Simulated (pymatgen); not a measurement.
# X-ray and neutron powder patterns of Ba₃In₂O₅F₂

Ba₃In₂O₅F₂, tetragonal, space group I4/mmm (No. 139); a = 4.249 Å and c = 23.191 Å (computed by DFT). The two patterns below are simulations from the same structure, for Mo Kα radiation (0.7107 Å) and neutrons of 1.594 Å (without magnetic scattering). The axis d doesn’t depend on the wavelength, so lines of the same planes stand at the same place.

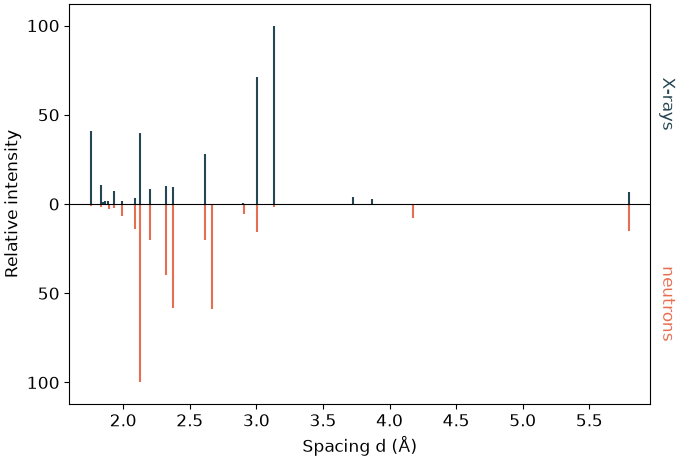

In the range that both cover, (105) (d = 3.133 Å) is the strongest line with X-rays and (200) (d = 2.124 Å) with neutrons. (200) goes from 40 % with X-rays to 100 % with neutrons. (105) goes from 100 % with X-rays to 1 % with neutrons. X-rays scatter from electrons, so Ba with 56 of them outweighs O with 8, and the atoms' scattering falls off towards small d. Neutrons scatter from nuclei, without such a fall-off, and with scattering lengths that have nothing to do with the number of electrons: 5.1 fm for Ba, 4.1 fm for In, 5.7 fm for F and 5.8 fm for O. The X-ray pattern was computed with B factors of 0.5 to 0.9 Å², the neutron pattern with B factors of 1.0 to 1.6 Å². Both patterns are scaled to their strongest line in the range shown; lines under about 0.5 % are missing. Whether Ba₃In₂O₅F₂ takes this structure at room conditions isn't tested here.

Wall times of the underlying runs (pymatgen, Ba3In2O5F2), all on 1 thread of Arm Neoverse V1, shared host:

| run | wall time |
| --- | --- |
| X-ray powder pattern | 1.5 s |
| neutron powder pattern | 1.5 s |
